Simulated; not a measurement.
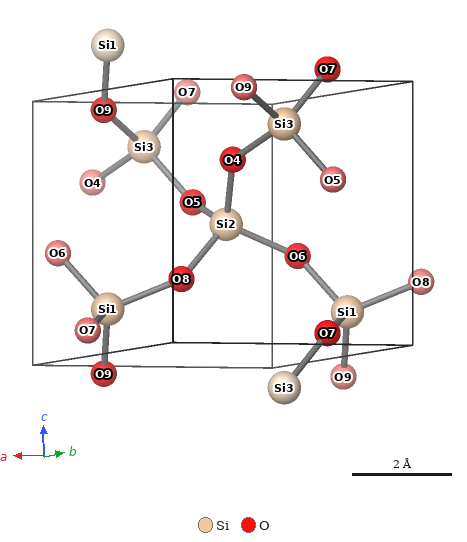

Fig. 1: The input geometry (ball-and-stick view of the cell of the calculation, set on other vectors, seen at an oblique angle; neighbours outside the cell are drawn fainter; atoms are numbered from 1 in the order of the input). An atom can appear more than once, as a periodic image. Near neighbours in the periodic cell (some may lie outside the picture): Si has 4 O at 1.61 Å; O has 2 Si at 1.61 Å.

# Field-gradient calculation of SiO$_{2}$

The run: field-gradient calculation of SiO$_{2}$ (P3₁21, 9 atoms in the cell). Method and program: DFT LDA, scalar-relativistic, plane waves, PAW, no spin polarisation.

The structure derives from an entry of the Crystallography Open Database. It belongs to a series of runs on one base structure; here: field gradients and polarisation. Figures and captions count atoms from 1; the log counts them from 0 in places.

**The input**
```yaml
crystal:
  lattice:
    - [4.2140446287, -2.4329614017, 1.09833e-05]
    - [4.2140446287, 2.4329614017, 1.09833e-05]
    - [1.385e-05, 0.0, 5.3650837081]
  atoms:
    - { symbol: Si, position: [0.4646511878, 0.0001076553, 0.166666867] }
    - { symbol: Si, position: [0.5351399644, 0.4648600356, 0.5] }
    - { symbol: Si, position: [-0.0001076553, 0.5353488122, 0.833333133] }
    - { symbol: O, position: [0.2760026135, 0.588956969, 0.7211860358] }
    - { symbol: O, position: [0.8648600711, 0.4112452697, 0.6121484345] }
    - { symbol: O, position: [0.5887547303, 0.1351399289, 0.3878515655] }
    - { symbol: O, position: [0.1349271129, 0.276221056, 0.0545264278] }
    - { symbol: O, position: [0.411043031, 0.7239973865, 0.2788139642] }
    - { symbol: O, position: [0.723778944, 0.8650728871, 0.9454735722] }
basis:
  ecutwfc: 420
kpoints:
  mp_grid: { grid: [6, 6, 4] }
hamiltonian:
  xc: lda
scf:
  occupations: { method: fixed }
output:
  forces: true
  stress: true
  eigenvalues: true
  efg: {}
  polarization: {}
checkpoint:
  read: start.run
  write: ck
  compress: false
  write_wavefunctions: false
  write_every: 100000
```

Hardware: 4 threads of Intel Xeon @ 2.70GHz, 189 GiB of memory available, shared host.

Launch command:
```bash
dft run input.yaml --threads 4 --pin off --max-ram 12288MiB --backend cpu --events-out ev --progress --plain --runs-dir out
```

**The program's output**
```
Warning: 4 symmetry operations that the atoms keep within the bar at which the run's group was sought (crystal.symmetry.tolerance 1.0e-5, or twice it) were not taken beside the 2 unitary ones that the detection took (of a slab, those that keep its plane). If the more symmetric cell is meant, write the vectors of crystal.lattice to more decimals, or, with the positions in fractional coordinates, give it by lengths and angles (which lays the cell in the standard orientation, to which the deck's other Cartesian keys then refer), with the lengths that are meant to be equal typed equal, the angles likewise, and each angle that the symmetry fixes typed at its exact value (of a frozen-density pass: in the run whose state it reads). The detection then takes those 4 too, where the atoms keep them as a group. The lattice (crystal.lattice as typed, or as saved on a frozen-density pass laid at its state's geometry) misses each of them by more than the tolerance, the farthest off changing a squared length by the fraction 1.6e-5. The run does not impose them: its cell is that one, or, where this deck is also told that its lattice was moved onto its group, that cell laid onto the operations that were taken. If the cell is strained on purpose, what lies past the tolerance is rightly left out.
Engine: dft, x86_64-unknown-linux-gnu
Pseudopotentials: kind: paw
Pseudopotential: Si, paw, valence charge 4, recommended cutoff 420 eV (normal), Si.paw
Pseudopotential: O, paw, valence charge 6, recommended cutoff 420 eV (normal), O.paw
Functional definition: SPW92
  exchange = slater_x
  correlation = pw_c
Crystal: 9 atoms, lattice volume = 110.012 Å³
Basis set: ecut = 420 eV, 2135 PW (Γ)
Bands: 33, of which v1, the nominal top of the filled ones, is band 24 counted from 1 (23 counted from 0)
Symmetry: 2 space group operations
Space group: C2 (ITA 5), of the structure as read, at distance tolerance 4.8e-5 Å
k-points: 47 of 144 (time reversal used)
Non-local potential: Si, projectors of the file, l = 0: 2, l = 1: 2, l = 2: 2
Non-local potential: O, projectors of the file, l = 0: 2, l = 1: 2, l = 2: 1
PAW form: soft (Blöchl's): semilocal exchange-correlation on the pseudo side does not see the compensation charge
PAW frozen core: Si, regenerated for the run's functional, and the local potential with it (the file was generated under x = pbe(κ = 0.804, μ = 0.2195149727645171), c = pbe(β = 0.06672455060314922))
PAW frozen core: O, regenerated for the run's functional, and the local potential with it (the file was generated under x = pbe(κ = 0.804, μ = 0.2195149727645171), c = pbe(β = 0.06672455060314922))
PAW one-centre angular grid: Si, 110 points (default); XC on 64 Gauss nodes
PAW one-centre angular grid: O, 110 points (default); XC on 64 Gauss nodes
Initial density: read from a saved state, or passed on in memory by an earlier SCF of this step, an earlier step, the calling program or the single point that the run made first
Initial wavefunctions: pseudopotential atomic-orbital guess
Functional: x = slater, c = lda
iter 1 solved again at ethr=3.91e-8 eV; its pass at ethr=3.10e-3 eV (dr2=1.88e-5 eV) is discarded
SCF iter   1: F=—  HF=-5168.160642 eV  |F-HF|=—  |Δ(HF+E_count)|=         —  Δρ=4.14e-7  dr2=9.61e-11  ethr=3.91e-8  ⟨swp⟩=3.2  Hψ=11212  notcnv=0  defer=327
eigensolver tolerance schedule: the retry pair's looser diagonalisation over-reported the residual by 195453.49 of it (diagonalisation noise at an unbounded share of the residual, at the tolerance the schedule requests for it); recorded, not acted on — ethr = c·dr2/N_el stays at c = 1.0e-1
preconditioner: auto → Resta (q_TF=auto, 2.376 Å⁻¹)  ε∞=3.1  [insulator: Δε(μ)=5.827 eV  Ē_g=16.768 eV  n_scr=22 (ndim 8)  ℏωp=24.5 eV  f_vac=0.083  ε∞_Penn≈3.1]
SCF iter   2: F=-5168.160642 eV  HF=-5168.160642 eV  |F-HF|=3.46e-11  |Δ(HF+E_count)|=   1.33e-8  Δρ=2.57e-7  dr2=4.24e-11  ethr=1.00e-12  ⟨swp⟩=14.1  Hψ=9559  notcnv=0
SCF 1 converged in 2 iterations: F = -5168.160642 eV  dr2 = 4.24e-11
  greatest PAW one-centre occupation: 0.858 electrons in one spin orbital (limit 2), on the O atom at site 8 (counted from 0), in its partial waves of l = 0
NSCF: frozen V_eff on 49 k-points
SCF converged after 2 iterations
Free energy (F): -5168.160642 eV
Harris-Foulkes:  -5168.160642 eV  (|F-HF|=3.46e-11)
Internal energy: -5168.160642 eV  (E = F + TS)
E sigma→0 (E₀):  -5168.160642 eV
Fermi energy:    2.467736 eV
--- Per-component energies (eV) ---
  E_band       = -205.876696
  E_kinetic    = 1202.390270
  E_local      = -2881.781528  (includes V_loc(G=0)·N_el)
  E_nonlocal   = 376.821064
  E_hartree    = 1020.394220
  E_xc         = -602.917128
  E_vxc        = -705.620863  (∫ρ·V_xc dr)
  E_paw        = -2349.119096  (= ΣΔE_a)
  E_vpaw       = -238.490212  (= ΣTr[D̂ρ^β])
  E_aug_tail   = 0.015938  (compensation charges beyond the density's cutoff)
  E_ewald      = -1934.798903
  E_core_change = 0.834521  (= ΣΔE_core)
  E_smearing   = -0.000000  (= −TS)
  E_closure    = -0.000000  (closes the sum)
  Σ components = -5168.160642   (vs F -5168.160642, Δ=0.00e0)
--- Forces (eV/Å), atoms counted from 1 ---
  atom   1  Si    -0.00006231     0.00004425     0.00000070
  atom   2  Si     0.00000000    -0.00008908     0.00000000
  atom   3  Si     0.00006231     0.00004425    -0.00000070
  atom   4  O      0.00006869    -0.00005566    -0.00002457
  atom   5  O      0.00007689    -0.00001045     0.00002146
  atom   6  O     -0.00007689    -0.00001045    -0.00002146
  atom   7  O      0.00001118     0.00006687    -0.00002945
  atom   8  O     -0.00006869    -0.00005566     0.00002457
  atom   9  O     -0.00001118     0.00006687     0.00002945
  max |Σ_I F_I| component: 9.20e-7 eV/Å
--- Stress (GPa, compression-positive) ---
       -0.002295       0.000000      -0.000056
        0.000000      -0.002281       0.000000
       -0.000056       0.000000      -0.001705
  P = ⅓ Tr σ = -0.0021 GPa (-0.021 kbar)
--- PAW observables at the nuclei: V_zz in 10²¹ V/m², potentials from the cell's mean, atoms counted from 1 ---
  atom   1  Si V_zz =    +0.684928   η = 0.6528   by run symmetry: allowed
            electrostatic potential = -1355.686872 V   contact ρ = none
  atom   2  Si V_zz =    +0.684881   η = 0.6529   by run symmetry: allowed
            electrostatic potential = -1355.686858 V   contact ρ = none
  atom   3  Si V_zz =    +0.684928   η = 0.6528   by run symmetry: allowed
            electrostatic potential = -1355.686872 V   contact ρ = none
  atom   4  O  V_zz =    +8.676220   η = 0.2299   by run symmetry: allowed
            electrostatic potential = -619.257389 V   contact ρ = none
  atom   5  O  V_zz =    +8.676178   η = 0.2299   by run symmetry: allowed
            electrostatic potential = -619.257392 V   contact ρ = none
  atom   6  O  V_zz =    +8.676178   η = 0.2299   by run symmetry: allowed
            electrostatic potential = -619.257392 V   contact ρ = none
  atom   7  O  V_zz =    +8.676087   η = 0.2299   by run symmetry: allowed
            electrostatic potential = -619.257384 V   contact ρ = none
  atom   8  O  V_zz =    +8.676220   η = 0.2299   by run symmetry: allowed
            electrostatic potential = -619.257389 V   contact ρ = none
  atom   9  O  V_zz =    +8.676087   η = 0.2299   by run symmetry: allowed
            electrostatic potential = -619.257384 V   contact ρ = none
--- Band table (eV; the first three rows and the last of 47) ---
  k-point 0: bands = ["-16.7585", "-15.1436", "-15.1436", "-14.4397", "-14.4358", "-14.4358", "-5.7120", "-5.7120", "-3.0003", "-2.9160", "-2.7587", "-2.7587", "-0.5696", "-0.5696", "-0.2455", "-0.0048", "1.0124", "1.0124", "1.0715", "1.4147", "1.4147", "1.6174", "2.1745", "2.1745", "8.2945", "11.5278", "11.5278", "12.1811", "12.1811", "13.3448", "13.9849", "14.5753", "14.6662"]
  k-point 1: bands = ["-16.6290", "-15.7287", "-14.6706", "-14.4483", "-14.4426", "-14.4162", "-6.4976", "-4.6952", "-3.2202", "-3.0361", "-2.9829", "-2.3912", "-0.6526", "-0.3082", "-0.1727", "0.2027", "0.7290", "0.8598", "0.9962", "0.9985", "1.3244", "1.7928", "2.2710", "2.3536", "8.9088", "11.3721", "11.4993", "11.5753", "12.6002", "13.0188", "13.6422", "14.2350", "14.4130"]
  k-point 2: bands = ["-16.2628", "-16.2628", "-14.4846", "-14.4483", "-14.4483", "-14.4066", "-6.7947", "-3.7759", "-3.7759", "-3.1186", "-3.1185", "-2.1875", "-0.3056", "-0.3056", "-0.2417", "0.4158", "0.4158", "0.6855", "0.6856", "1.0010", "1.1838", "2.1737", "2.1737", "2.3959", "10.2754", "10.2754", "11.2708", "11.9560", "11.9560", "12.9927", "13.9051", "13.9361", "13.9361"]
  k-point 46: bands = ["-16.1475", "-15.6889", "-15.2378", "-14.5747", "-14.4879", "-14.4540", "-5.7105", "-4.7416", "-3.8820", "-2.8497", "-2.5471", "-2.4573", "-0.8185", "-0.8052", "-0.0113", "0.3238", "0.4067", "0.8837", "1.1862", "1.3496", "1.5576", "1.5665", "1.8720", "2.3009", "11.2933", "11.7463", "11.8892", "12.0626", "12.4416", "12.6844", "12.9513", "13.3714", "13.7282"]
--- Formal polarisation (Berry phase): one branch of a lattice of values; only differences between neighbouring runs are physical ---
  axis  mesh            electronic          ionic      p = total  spread (rad)  least overlap  resolved gap  δp at fixed H ≤   (phases in cycles; p mod 2; gap in eV; gap and δp judge the states as solved, not the mesh's step, its correction or the SCF's stop)
  b1    6×6×4           0.00506825    21.99493300    22.00000125      0.001126         0.9721        6.1199           2.4e-6
  b2    6×6×4          -0.00506825    22.00506700    21.99999875      0.001126         0.9721        6.1199           2.5e-6
  b3    6×6×4          -0.00000000    24.00000000    24.00000000      0.000004         0.9651        6.1199           1.8e-6
  quantum along a1:   0.08846201 e/Å² =   141.731773 µC/cm²
  quantum along a2:   0.08846201 e/Å² =   141.731773 µC/cm²
  quantum along a3:   0.09753616 e/Å² =   156.270155 µC/cm²
  P = (  1.68543395,  -0.00000006,   1.17043830) e/Å² = ( 2700.362894,    -0.000089,  1875.248903) µC/cm²  (mod the quanta)
```

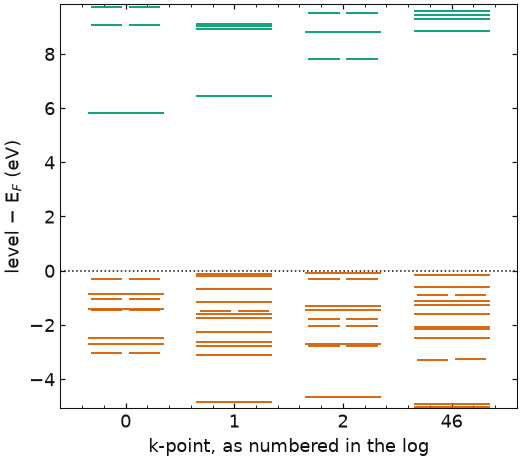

Fig. 2: Kohn–Sham levels near the Fermi level (dotted) at the few k-points that the log prints; levels within 0.02 eV of each other stand side by side. Among these points the highest filled and lowest empty levels are 5.90 eV apart; the gap on the full mesh, 5.83 eV, has an edge at a point that isn't printed.

**Key numbers**

```json
{"quantity": "outcome", "value": "converged"}
{"quantity": "space group (tolerance 0.01 Å)", "value": "P3₁21 (152)"}
{"quantity": "electrons treated", "value": "48"}
{"quantity": "free energy", "value": "−5168.1606 eV"}
{"quantity": "Fermi energy", "value": "2.468 eV"}
{"quantity": "gap on the k-point mesh", "value": "5.83 eV"}
{"quantity": "pressure", "value": "0.00 GPa"}
{"quantity": "field gradient V_zz (10²¹ V/m²)", "value": "Si 0.68, Si 0.68, Si 0.68, O 8.68, O 8.68, O 8.68, O 8.68, O 8.68 (the first 8 of 9 sites)"}
{"quantity": "largest force (length of the vector)", "value": "under 0.001 eV/Å"}
{"quantity": "wall time", "value": "8.4 s (CPU time 30 s)"}
{"quantity": "peak memory", "value": "0.5 GiB"}
```

**Remarks**

Warnings of the run: near-symmetries of the structure were not used.
